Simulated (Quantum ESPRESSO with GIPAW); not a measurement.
# Chemical-shift anisotropy of ¹⁵N in BN

BN (space group Fmm2, No. 42). Shieldings were computed by the GIPAW method with PBEsol in Quantum ESPRESSO, with the atoms as given. The plot shows what the N site would give in a powder that doesn't spin, from the shielding tensor alone; couplings to other nuclei are left out, and 5.7 ppm of broadening is added. No reference line is used, so all values count from the isotropic shift.

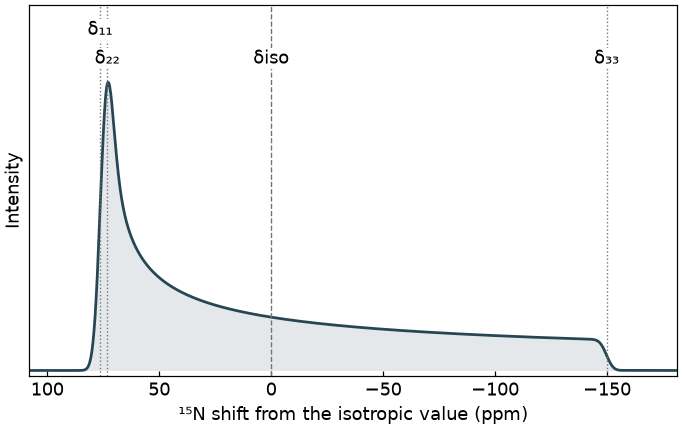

Each N atom has three B at 1.44 Å. The pattern's two ends give δ₁₁ = 76.5 ppm and δ₃₃ = −149.7 ppm, its peak δ₂₂ = 73.3 ppm. The span is 226.2 ppm. Fast spinning at the magic angle would gather all this into one line at zero, the mean of the three. The most shielded direction (δ₃₃) stands at right angles to the plane of the three B neighbours. BN normally takes another structure (P6₃/mmc).

Wall times in the study that this comes from, which may hold more runs than are used here (PBEsol, BN, 2 atoms, k-mesh 8×8×8, cutoff 55 Ry), all on 4 MPI ranks of Intel Xeon 6975P-C (Granite Rapids), shared host:

| program | run | wall time |
| --- | --- | --- |
| Quantum ESPRESSO's pw.x | SCF | 4.8 s |
| Quantum ESPRESSO's gipaw.x | NMR shieldings | 30 s |

Each time is that of one step. Some steps read the files of earlier runs, which need not all be listed here.

[This study's Quantum ESPRESSO runs used a patched development version (8.0dev).]
